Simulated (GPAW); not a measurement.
# Band structure of Cs₂O

Cs₂O in the trigonal space group R3̄m, a = 4.256 Å and c = 18.990 Å. The plot shows bands computed with LDA in GPAW (a plane-wave cutoff of 600 eV). Dots are the computed points. Zero is the top of the valence band.

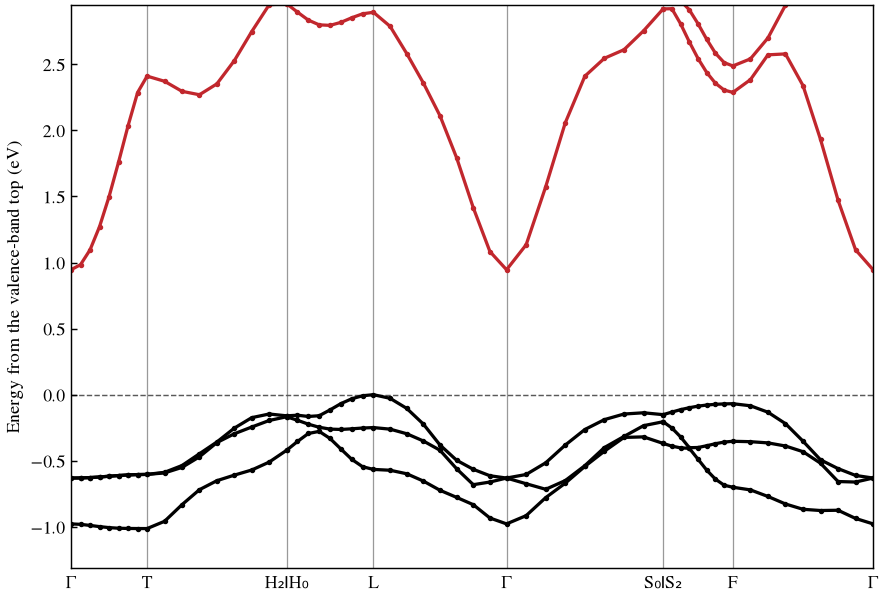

On the lines shown, the highest filled state is at L, the lowest empty one at Γ. That makes an indirect gap of 0.95 eV. Vertical transitions start at 1.58 eV, at Γ. The top valence bands (3 of them) reach down to −1.0 eV. LDA as a rule gives too small a gap, so the measured one is probably larger. Spin–orbit coupling isn't included.

Wall times in the study that this comes from, which may hold more runs than are used here (GPAW, LDA, Cs2O, 3 atoms, cutoff 600 eV), all on 4 MPI ranks of Arm Neoverse V1, shared host:

| run | k-mesh | wall time |
| --- | --- | --- |
| SCF | 6×6×6 | 24 s |
| bands | – | 35 s |

Each time is that of one step. Some steps read the files of earlier runs, which need not all be listed here.
